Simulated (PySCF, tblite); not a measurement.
# CNO−: changes of charge

What do calculations give for the changes of charge of CNO− (`[N-]=C=O`)?

Programs: tblite 0.8.0 and PySCF 2.14.0, with routines of our own; each step states its level. All values are computed. Atoms count from 0.

**Experimental background.**

For the gas-phase ion in its vibrational ground state, rotational spectroscopy on a glow discharge, in a fit that includes earlier lines, gives B₀ = 11513.96777 ± 0.00043 MHz for ¹⁴N¹²C¹⁶O⁻ [1]. The same fit, with hyperfine lines from an earlier supersonic-beam measurement, gives a ¹⁴N quadrupole coupling eqQ of −1.0302 ± 0.0037 MHz [1].

The vibrational values are for ions in condensed surroundings. The antisymmetric (C–N) stretch lies at 2151 cm⁻¹ in thermally processed HNCO/NH₃ (1:10) ice at 10 K and at 2167 cm⁻¹ in proton-irradiated H₂O/CO/NH₃ (5:1:1) ice at 15 K, both quoted from earlier work and rounded to whole wavenumbers [2]. It appears at 2170 cm⁻¹ in electron-irradiated CO₂:NH₃ (1:1) ice at 20 K [4]. In interstellar ice toward W33A, a Gaussian component well reproduced by laboratory OCN⁻ spectra peaks at 2165.7 ± 0.1 cm⁻¹; differences in this component between lines of sight are attributed most probably to the local ice environment [2]. Infrared spectra of the anion enclosed in a Na₁₃(OtBu)₁₂ cage show this stretch at 2197 cm⁻¹, a band assigned to the symmetric stretch at 1303 cm⁻¹ and the bend at 627 cm⁻¹ [3]; the 1303 cm⁻¹ band is probably shifted by Fermi resonance with the bend overtone, so it is not a direct measure of the harmonic symmetric stretch. The 46 cm⁻¹ spread in the antisymmetric stretch probably also reflects the different surroundings. Against a static, harmonic calculation on the free ion, B₀ contains zero-point averaging far larger than its quoted uncertainty, and anharmonicity lowers the antisymmetric stretch by some tens of cm⁻¹, while these surroundings raise it.

Sources

[1] "First Laboratory Detection of N13CO– and Semiexperimental Equilibrium Structure of the NCO– Anion" (2022, doi:10.1021/acs.jpca.2c00313)
[2] "A 3-5$\mu$m VLT spectroscopic survey of embedded young low mass stars II; OCN$^-$" (2005, arXiv:astro-ph/0508551)
[3] "Endohedral Mixed Aggregates: Sodium Alkoxide Cages with Organic or Inorganic Central Anions and Variable Hull" (2021, doi:10.1002/chem.202100912)
[4] "Systematic investigation of CO2 : NH3 ice mixtures using mid-IR and VUV spectroscopy – part 2: electron irradiation and thermal processing" (2021, doi:10.1039/d1ra05600j)

The runs below aren't set against these values.

## 1. The system as given

3 atoms, charge -1, multiplicity 1; geometry from: start built from the parent or by distance geometry.

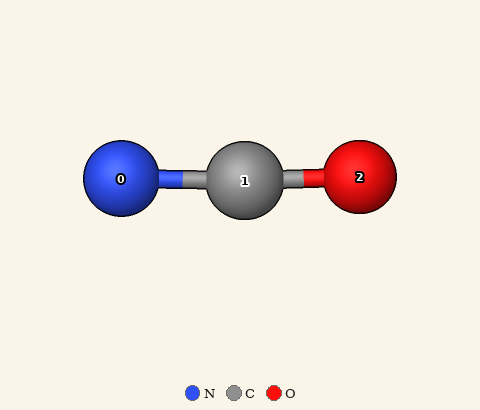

The starting geometry (nitrogen blue, carbon grey, oxygen red).

## 2. Optimising the geometry with GFN2-xTB

Job settings and geometry (Å):

```
{"job": {"kind": "relax", "xc": "GFN2-xTB", "basis": "xTB"}, "charge": -1, "multiplicity": 1}
N      1.274700     0.177100    -0.005300
C     -0.021900     0.112900    -0.023000
O     -1.229800     0.015300     0.003200
```

On the command line:

```bash
OMP_NUM_THREADS=1 python redox_run.py task.json out
```

This one command runs all jobs of the session in turn.

The log of the run:

```text
step      E/eV     max force
  0    -253.22479    9.724
  1    -251.90076   32.395
  2    -253.79321    5.527
  3    -253.93105    2.490
  4    -253.95986    0.638
  5    -253.96171    0.092
  6    -253.96189    0.081
  7    -253.96217    0.020
  8    -253.96217    0.002
```

The steps of the relaxation: (the energy doesn't fall at every step)

| step | energy from step 0 (eV) | largest force (eV/Å) |
| --- | --- | --- |
| 0 | 0.0000 | 9.7242 |
| 1 | 1.3240 | 32.3948 |
| 2 | -0.5684 | 5.5269 |
| 3 | -0.7063 | 2.4896 |
| 4 | -0.7351 | 0.6382 |
| 5 | -0.7369 | 0.0915 |
| 6 | -0.7371 | 0.0807 |
| 7 | -0.7374 | 0.0203 |
| 8 | -0.7374 | 0.0020 |

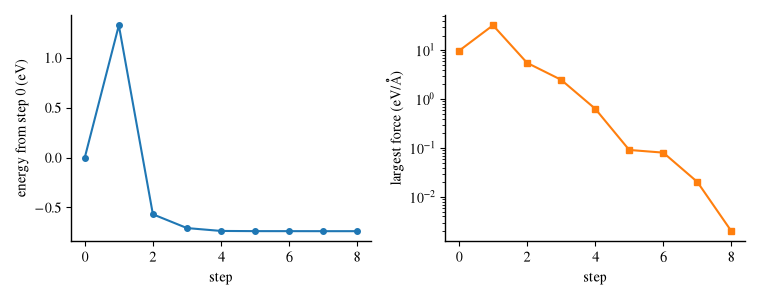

Energy and force, step by step.

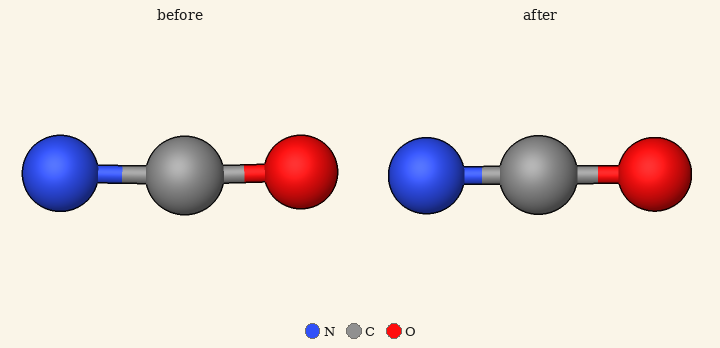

The geometry before (left) and after (right).

Distances of close pairs at the start and the end, largest changes first:

| bond | before (Å) | after (Å) | change (Å) |
| --- | --- | --- | --- |
| N0–C1 | 1.298 | 1.168 | -0.130 |
| C1–O2 | 1.212 | 1.213 | +0.001 |

The final coordinates are the input of the step that follows.

## 3. Harmonic vibrations with GFN2-xTB

Job settings and geometry (Å):

```
{"job": {"kind": "ir", "xc": "GFN2-xTB", "basis": "xTB"}, "charge": -1, "multiplicity": 1}
N      1.188329     0.178531    -0.012879
C      0.022591     0.102746    -0.008424
O     -1.187958     0.024053    -0.003804
```

The log of the run:

```text
mode    cm-1     km/mol
  1     538.1     71.85
  2     538.1     71.84
  3    1318.4     56.66
  4    2465.9    889.05
ZPE 29.072  H(298)-E 38.812  G(298)-E -26.984 kJ/mol  S 220.68 J/(mol K)
```

The strongest bands and the atoms that carry them (share of the mass-weighted mode):

| cm⁻¹ | km/mol | atoms |
| --- | --- | --- |
| 538 | 71.8 | C1 71 %, N0 16 %, O2 13 % |
| 538 | 71.8 | C1 71 %, N0 16 %, O2 13 % |
| 1318 | 56.7 | O2 56 %, N0 42 % |
| 2466 | 889.0 | C1 69 %, N0 25 % |

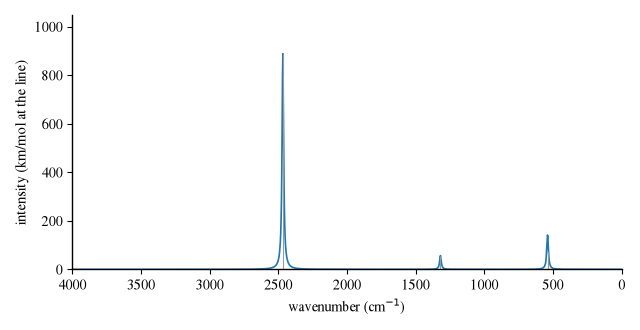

The infrared spectrum from these modes, unscaled. Lines are broadened to a width of 14 cm⁻¹ (Lorentzian).

## 4. Geometry optimisation at PBE0-D3(BJ)/ma-def2-SVP

Job settings and geometry (Å):

```
{"job": {"xc": "PBE0", "basis": "ma-def2-SVP", "d3": "d3bj", "grid": 1, "kind": "geom"}, "charge": -1, "multiplicity": 1}
N      1.188329     0.178531    -0.012879
C      0.022591     0.102746    -0.008424
O     -1.187958     0.024053    -0.003804
```

The log of the run:

```text
step   0  E = -167.82458570  max force = 0.053000
step   1  E = -167.82590634  max force = 0.003654
step   2  E = -167.82591017  max force = 0.000365
optimisation converged
```

Wall time 1.3 s (1 thread of Arm Neoverse V2, shared host).

Step by step:

| step | energy from step 0 (eV) | largest force component (eV/Å) |
| --- | --- | --- |
| 0 | 0.0000 | 2.7254 |
| 1 | -0.0359 | 0.1879 |
| 2 | -0.0360 | 0.0188 |

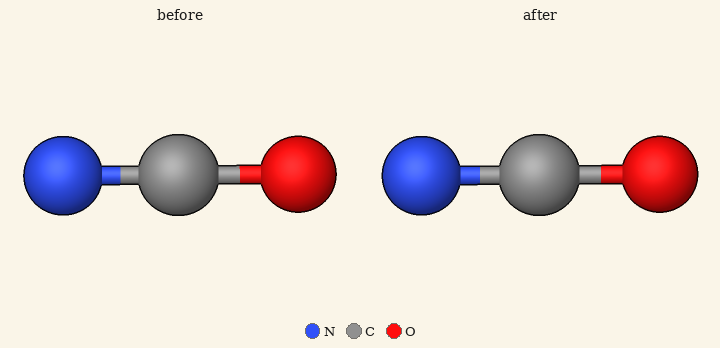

The geometry before (left) and after (right).

Distances of close pairs at the start and the end, largest changes first:

| bond | before (Å) | after (Å) | change (Å) |
| --- | --- | --- | --- |
| N0–C1 | 1.168 | 1.193 | +0.024 |
| C1–O2 | 1.213 | 1.222 | +0.008 |

The final coordinates are the input of the step that follows.

| at the end point | value |
| --- | --- |
| point group (found at 0.08 Å tolerance) | Cinfv |
| rotational constants (GHz, main isotopes) | 11.594, 11.594 |

## 5. Harmonic vibrations (CNO−): PBE0-D3(BJ)/ma-def2-SVP

Job settings and geometry (Å):

```
{"job": {"xc": "PBE0", "basis": "ma-def2-SVP", "d3": "d3bj", "grid": 2, "kind": "hessian"}, "charge": -1, "multiplicity": 1}
N      1.207084     0.179886    -0.012605
C      0.017087     0.102150    -0.007842
O     -1.201871     0.022481    -0.002941
```

The log of the run:

```text
coarse grid: 3240 points
cycle   1  E = -167.6925031762  dE =  3.342e-01  |g| = 7.110e-01  |ddm| = 2.352e+00
cycle   2  E = -167.5532271671  dE =  1.393e-01  |g| = 1.122e+00  |ddm| = 1.341e+00
cycle   3  E = -167.7985195669  dE = -2.453e-01  |g| = 6.339e-02  |ddm| = 7.858e-01
cycle   4  E = -167.7992521981  dE = -7.326e-04  |g| = 3.596e-02  |ddm| = 8.749e-02
cycle   5  E = -167.7994084617  dE = -1.563e-04  |g| = 2.433e-02  |ddm| = 4.000e-02
cycle   6  E = -167.7995396775  dE = -1.312e-04  |g| = 1.479e-03  |ddm| = 2.028e-02
cycle   7  E = -167.7995401234  dE = -4.459e-07  |g| = 1.981e-04  |ddm| = 1.382e-03
final grid: 33408 points
cycle   8  E = -167.8259077089  dE =  7.175e-06  |g| = 8.829e-03  |ddm| = 1.410e-02
cycle   9  E = -167.8258416710  dE =  6.604e-05  |g| = 1.992e-02  |ddm| = 1.863e-02
cycle  10  E = -167.8259219450  dE = -8.027e-05  |g| = 2.042e-03  |ddm| = 1.404e-02
cycle  11  E = -167.8259228605  dE = -9.155e-07  |g| = 1.589e-04  |ddm| = 1.598e-03
cycle  12  E = -167.8259228656  dE = -5.111e-09  |g| = 4.533e-05  |ddm| = 1.626e-04
cycle  13  E = -167.8259228661  dE = -5.173e-10  |g| = 7.249e-06  |ddm| = 5.259e-05
cycle  14  E = -167.8259228662  dE = -1.489e-11  |g| = 6.061e-07  |ddm| = 9.313e-06
converged SCF energy = -167.8259228662

mode    cm-1
  1     634.4
  2     634.4
  3    1293.3
  4    2276.2
ZPE 28.939  H(298)-E 38.392  G(298)-E -27.038 kJ/mol  S 219.45 J/(mol K)
```

It took 5.6 s on 1 thread of Arm Neoverse V2, shared host; peak memory 0.61 GiB.

Zero-point energy 28.94 kJ/mol (xTB gave 29.07).

## 6. Single point (CNO−): B3LYP-D3(BJ)/ma-def2-TZVP

Geometry: PBE0-D3(BJ)/ma-def2-SVP.

Job settings and geometry (Å):

```
{"job": {"kind": "sp", "xc": "B3LYP", "basis": "ma-def2-TZVP", "d3": "d3bj", "grid": 2}, "charge": -1, "multiplicity": 1}
N      1.207084     0.179886    -0.012605
C      0.017087     0.102150    -0.007842
O     -1.201871     0.022481    -0.002941
```

The log of the run:

```text
coarse grid: 3240 points
cycle   1  E = -168.0742913279  dE =  3.718e-01  |g| = 8.225e-01  |ddm| = 1.665e+00
cycle   2  E = -167.8125341742  dE =  2.618e-01  |g| = 1.443e+00  |ddm| = 1.367e+00
cycle   3  E = -168.2051469047  dE = -3.926e-01  |g| = 1.137e-01  |ddm| = 8.551e-01
cycle   4  E = -168.2054357165  dE = -2.888e-04  |g| = 1.102e-01  |ddm| = 1.168e-01
cycle   5  E = -168.2077622869  dE = -2.327e-03  |g| = 2.546e-02  |ddm| = 6.682e-02
cycle   6  E = -168.2079088064  dE = -1.465e-04  |g| = 3.035e-03  |ddm| = 1.793e-02
cycle   7  E = -168.2079107983  dE = -1.992e-06  |g| = 2.439e-04  |ddm| = 2.095e-03
final grid: 33408 points
cycle   8  E = -168.2071027082  dE = -7.626e-06  |g| = 2.961e-03  |ddm| = 3.039e-02
cycle   9  E = -168.2070950784  dE =  7.630e-06  |g| = 6.831e-03  |ddm| = 4.871e-03
cycle  10  E = -168.2071040834  dE = -9.005e-06  |g| = 8.958e-04  |ddm| = 3.762e-03
cycle  11  E = -168.2071042473  dE = -1.638e-07  |g| = 2.482e-04  |ddm| = 5.893e-04
cycle  12  E = -168.2071042572  dE = -9.948e-09  |g| = 8.546e-05  |ddm| = 1.516e-04
converged SCF energy = -168.2071042572
```

It took 0.84 s on 1 thread of Arm Neoverse V2, shared host.

## 7. Single point (CNO radical): B3LYP-D3(BJ)/ma-def2-TZVP

Geometry: PBE0-D3(BJ)/ma-def2-SVP, that of another charge or spin state.

Job settings and geometry (Å):

```
{"job": {"kind": "sp", "xc": "B3LYP", "basis": "ma-def2-TZVP", "d3": "d3bj", "grid": 2}, "charge": 0, "multiplicity": 2}
N      1.207084     0.179886    -0.012605
C      0.017087     0.102150    -0.007842
O     -1.201871     0.022481    -0.002941
```

The log of the run:

```text
final grid: 33408 points
cycle   1  E = -168.0300726089  dE = -1.175e-02  |g| = 3.411e-01  |ddm| = 4.297e-01
cycle   2  E = -167.9786591604  dE =  5.141e-02  |g| = 4.757e-01  |ddm| = 4.860e-01
cycle   3  E = -168.0652755890  dE = -8.662e-02  |g| = 1.393e-01  |ddm| = 3.490e-01
cycle   4  E = -168.0727101503  dE = -7.435e-03  |g| = 5.201e-02  |ddm| = 8.366e-02
cycle   5  E = -168.0737171127  dE = -1.007e-03  |g| = 9.368e-03  |ddm| = 2.682e-02
cycle   6  E = -168.0737688704  dE = -5.176e-05  |g| = 1.479e-03  |ddm| = 7.065e-03
cycle   7  E = -168.0737727061  dE = -3.836e-06  |g| = 6.992e-04  |ddm| = 2.729e-03
cycle   8  E = -168.0737730966  dE = -3.905e-07  |g| = 1.017e-04  |ddm| = 7.634e-04
cycle   9  E = -168.0737731230  dE = -2.639e-08  |g| = 3.233e-05  |ddm| = 2.541e-04
cycle  10  E = -168.0737731244  dE = -1.354e-09  |g| = 4.474e-06  |ddm| = 6.085e-05
converged SCF energy = -168.0737731244
```

Wall time 1.7 s (1 thread of Arm Neoverse V2, shared host).

## 8. Optimising the geometry with GFN2-xTB

This step treats CNO radical, labelled `[N]=C=O` (the label fixes atoms and charge, not where charge and spin sit).

Job settings and geometry (Å):

```
{"job": {"kind": "relax", "xc": "GFN2-xTB", "basis": "xTB"}, "charge": 0, "multiplicity": 2}
N      1.223300     0.173800    -0.017900
C      0.006400     0.110800    -0.030900
O     -1.184400     0.014900     0.000200
```

The log of the run:

```text
step      E/eV     max force
  0    -245.49231    2.983
  1    -245.53360    2.561
  2    -245.54369    2.282
  3    -245.55766    0.784
  4    -245.56289    0.194
  5    -245.56315    0.078
  6    -245.56336    0.103
  7    -245.56372    0.114
  8    -245.56380    0.050
  9    -245.56381    0.005
```

Along the way:

| step | energy from step 0 (eV) | largest force (eV/Å) |
| --- | --- | --- |
| 0 | 0.0000 | 2.9834 |
| 1 | -0.0413 | 2.5614 |
| 2 | -0.0514 | 2.2822 |
| 3 | -0.0653 | 0.7842 |
| 4 | -0.0706 | 0.1937 |
| 5 | -0.0708 | 0.0781 |
| 6 | -0.0710 | 0.1026 |
| 7 | -0.0714 | 0.1136 |
| 8 | -0.0715 | 0.0503 |
| 9 | -0.0715 | 0.0050 |

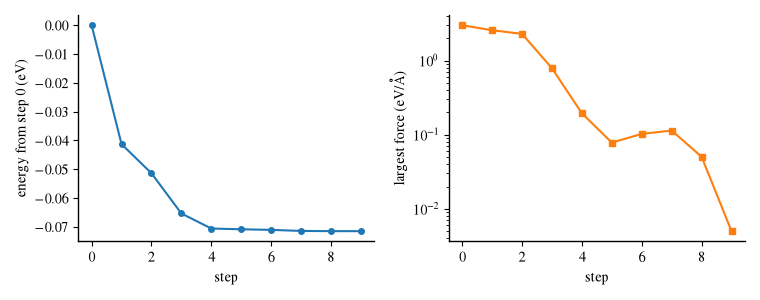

Energy and force, step by step.

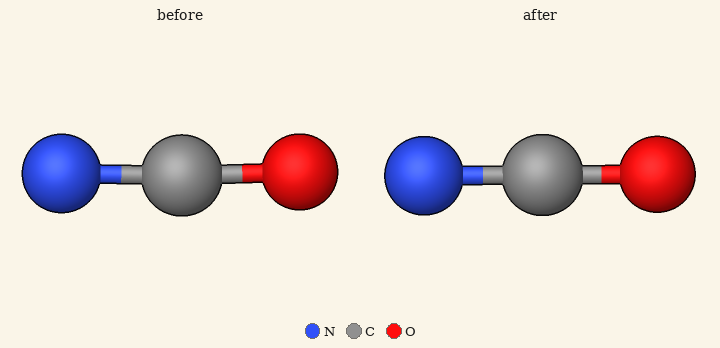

The geometry before (left) and after (right).

Distances of close pairs at the start and the end, largest changes first:

| bond | before (Å) | after (Å) | change (Å) |
| --- | --- | --- | --- |
| C1–O2 | 1.195 | 1.162 | -0.033 |
| N0–C1 | 1.219 | 1.200 | -0.019 |

The next job starts from the end point, and lists it.

## 9. Vibrational analysis with GFN2-xTB

Job settings and geometry (Å):

```
{"job": {"kind": "ir", "xc": "GFN2-xTB", "basis": "xTB"}, "charge": 0, "multiplicity": 2}
N      1.199860     0.177922    -0.024986
C      0.002484     0.098923    -0.015995
O     -1.157082     0.022596    -0.007514
```

The log of the run:

```text
mode    cm-1     km/mol
  1     376.5     79.36
  2     376.6     79.34
  3    1378.6      8.43
  4    2220.3    283.23
ZPE 26.031  H(298)-E 36.477  G(298)-E -32.199 kJ/mol  S 230.34 J/(mol K)
```

The strongest bands and the atoms that carry them (share of the mass-weighted mode):

| cm⁻¹ | km/mol | atoms |
| --- | --- | --- |
| 376 | 79.4 | C1 71 %, N0 15 %, O2 14 % |
| 377 | 79.3 | C1 71 %, N0 15 %, O2 14 % |
| 1379 | 8.4 | N0 52 %, O2 48 % |
| 2220 | 283.2 | C1 71 %, N0 15 %, O2 14 % |

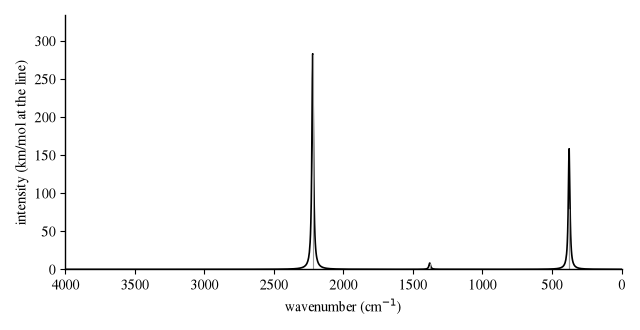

The infrared spectrum from these modes, unscaled. Lines are broadened to a width of 14 cm⁻¹ (Lorentzian).

## 10. Optimising the geometry at PBE0-D3(BJ)/ma-def2-SVP

This step treats CNO radical, labelled `[N]=C=O` (the label fixes atoms and charge, not where charge and spin sit).

Job settings and geometry (Å):

```
{"job": {"xc": "PBE0", "basis": "ma-def2-SVP", "d3": "d3bj", "grid": 1, "kind": "geom"}, "charge": 0, "multiplicity": 2}
N      1.199860     0.177922    -0.024986
C      0.002484     0.098923    -0.015995
O     -1.157082     0.022596    -0.007514
```

The log of the run:

```text
step   0  E = -167.69378853  max force = 0.044873
step   1  E = -167.69516621  max force = 0.003351
step   2  E = -167.69517059  max force = 0.000378
optimisation converged
```

It took 1.9 s on 1 thread of Arm Neoverse V2, shared host.

Relaxation path:

| step | energy from step 0 (eV) | largest force component (eV/Å) |
| --- | --- | --- |
| 0 | 0.0000 | 2.3075 |
| 1 | -0.0375 | 0.1723 |
| 2 | -0.0376 | 0.0194 |

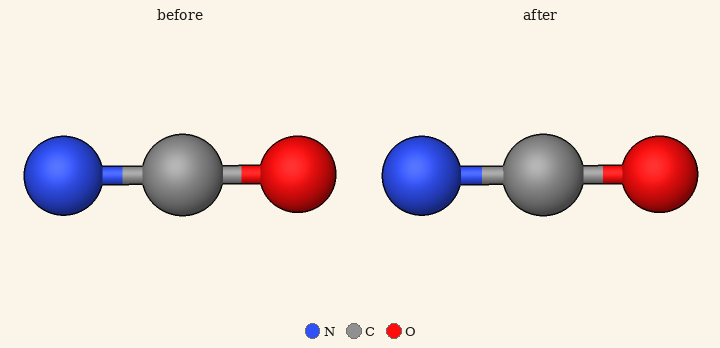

Before and after, at one scale.

Close pairs (by a distance rule), those that changed most:

| bond | before (Å) | after (Å) | change (Å) |
| --- | --- | --- | --- |
| N0–C1 | 1.200 | 1.226 | +0.026 |
| C1–O2 | 1.162 | 1.174 | +0.012 |

The next job starts from the end point, and lists it.

| at the end point | value |
| --- | --- |
| point group (found at 0.08 Å tolerance) | Cinfv |
| rotational constants (GHz, main isotopes) | 11.751, 11.751 |
| dipole moment (D) | 0.72 |
| ⟨S²⟩ | 0.765 |

## 11. Harmonic vibrations (CNO radical, [N]=C=O): PBE0-D3(BJ)/ma-def2-SVP

Job settings and geometry (Å):

```
{"job": {"xc": "PBE0", "basis": "ma-def2-SVP", "d3": "d3bj", "grid": 2, "kind": "hessian"}, "charge": 0, "multiplicity": 2}
N      1.222262     0.178541    -0.024981
C     -0.000774     0.098046    -0.015742
O     -1.171866     0.021030    -0.006975
```

The log of the run:

```text
coarse grid: 3240 points
cycle   1  E = -167.6015446490  dE =  4.581e-01  |g| = 3.971e-01  |ddm| = 1.696e+00
cycle   2  E = -167.3501832967  dE =  2.514e-01  |g| = 9.021e-01  |ddm| = 9.250e-01
cycle   3  E = -167.6589271966  dE = -3.087e-01  |g| = 1.362e-01  |ddm| = 6.161e-01
cycle   4  E = -167.6669770886  dE = -8.050e-03  |g| = 4.900e-02  |ddm| = 1.614e-01
cycle   5  E = -167.6682131264  dE = -1.236e-03  |g| = 9.765e-03  |ddm| = 4.301e-02
cycle   6  E = -167.6683085188  dE = -9.539e-05  |g| = 4.383e-03  |ddm| = 1.313e-02
cycle   7  E = -167.6683389081  dE = -3.039e-05  |g| = 1.222e-03  |ddm| = 9.811e-03
cycle   8  E = -167.6683423979  dE = -3.490e-06  |g| = 3.864e-04  |ddm| = 3.883e-03
final grid: 33408 points
cycle   9  E = -167.6951612097  dE =  9.651e-06  |g| = 7.040e-03  |ddm| = 1.116e-02
cycle  10  E = -167.6950649994  dE =  9.621e-05  |g| = 1.684e-02  |ddm| = 1.536e-02
cycle  11  E = -167.6951810241  dE = -1.160e-04  |g| = 8.502e-04  |ddm| = 1.138e-02
cycle  12  E = -167.6951813657  dE = -3.416e-07  |g| = 1.342e-04  |ddm| = 8.185e-04
cycle  13  E = -167.6951814070  dE = -4.128e-08  |g| = 9.218e-05  |ddm| = 3.374e-04
cycle  14  E = -167.6951814178  dE = -1.085e-08  |g| = 2.555e-05  |ddm| = 2.039e-04
cycle  15  E = -167.6951814185  dE = -6.769e-10  |g| = 6.306e-06  |ddm| = 5.656e-05
cycle  16  E = -167.6951814185  dE = -3.229e-11  |g| = 9.530e-07  |ddm| = 9.492e-06
converged SCF energy = -167.6951814185

mode    cm-1
  1     504.3
  2     584.5
  3    1332.4
  4    2074.5
ZPE 26.891  H(298)-E 36.617  G(298)-E -30.913 kJ/mol  S 226.50 J/(mol K)
```

It took 11 s on 1 thread of Arm Neoverse V2, shared host; peak memory 0.63 GiB.

Zero-point energy 26.89 kJ/mol (xTB gave 26.03).

## 12. Single point (CNO−): B3LYP-D3(BJ)/ma-def2-TZVP

Geometry: PBE0-D3(BJ)/ma-def2-SVP, that of another charge or spin state.

Job settings and geometry (Å):

```
{"job": {"kind": "sp", "xc": "B3LYP", "basis": "ma-def2-TZVP", "d3": "d3bj", "grid": 2}, "charge": -1, "multiplicity": 1}
N      1.222262     0.178541    -0.024981
C     -0.000774     0.098046    -0.015742
O     -1.171866     0.021030    -0.006975
```

The log of the run:

```text
coarse grid: 3240 points
cycle   1  E = -168.0706216279  dE =  4.068e-01  |g| = 8.143e-01  |ddm| = 1.668e+00
cycle   2  E = -167.8346536368  dE =  2.360e-01  |g| = 1.383e+00  |ddm| = 1.369e+00
cycle   3  E = -168.2012201921  dE = -3.666e-01  |g| = 6.160e-02  |ddm| = 8.550e-01
cycle   4  E = -168.2015561656  dE = -3.360e-04  |g| = 4.618e-02  |ddm| = 6.182e-02
cycle   5  E = -168.2018787947  dE = -3.226e-04  |g| = 2.826e-02  |ddm| = 3.951e-02
cycle   6  E = -168.2020433686  dE = -1.646e-04  |g| = 1.942e-03  |ddm| = 1.547e-02
cycle   7  E = -168.2020441824  dE = -8.138e-07  |g| = 3.007e-04  |ddm| = 1.553e-03
final grid: 33408 points
cycle   8  E = -168.2016286160  dE = -8.749e-06  |g| = 3.035e-03  |ddm| = 3.332e-02
cycle   9  E = -168.2016214583  dE =  7.158e-06  |g| = 6.744e-03  |ddm| = 4.606e-03
cycle  10  E = -168.2016299452  dE = -8.487e-06  |g| = 1.098e-03  |ddm| = 3.730e-03
cycle  11  E = -168.2016302025  dE = -2.573e-07  |g| = 2.578e-04  |ddm| = 7.330e-04
cycle  12  E = -168.2016302131  dE = -1.062e-08  |g| = 8.245e-05  |ddm| = 1.657e-04
cycle  13  E = -168.2016302145  dE = -1.437e-09  |g| = 8.683e-06  |ddm| = 5.562e-05
converged SCF energy = -168.2016302145
```

It took 0.87 s on 1 thread of Arm Neoverse V2, shared host.

(Continued in part 2 of 3.)
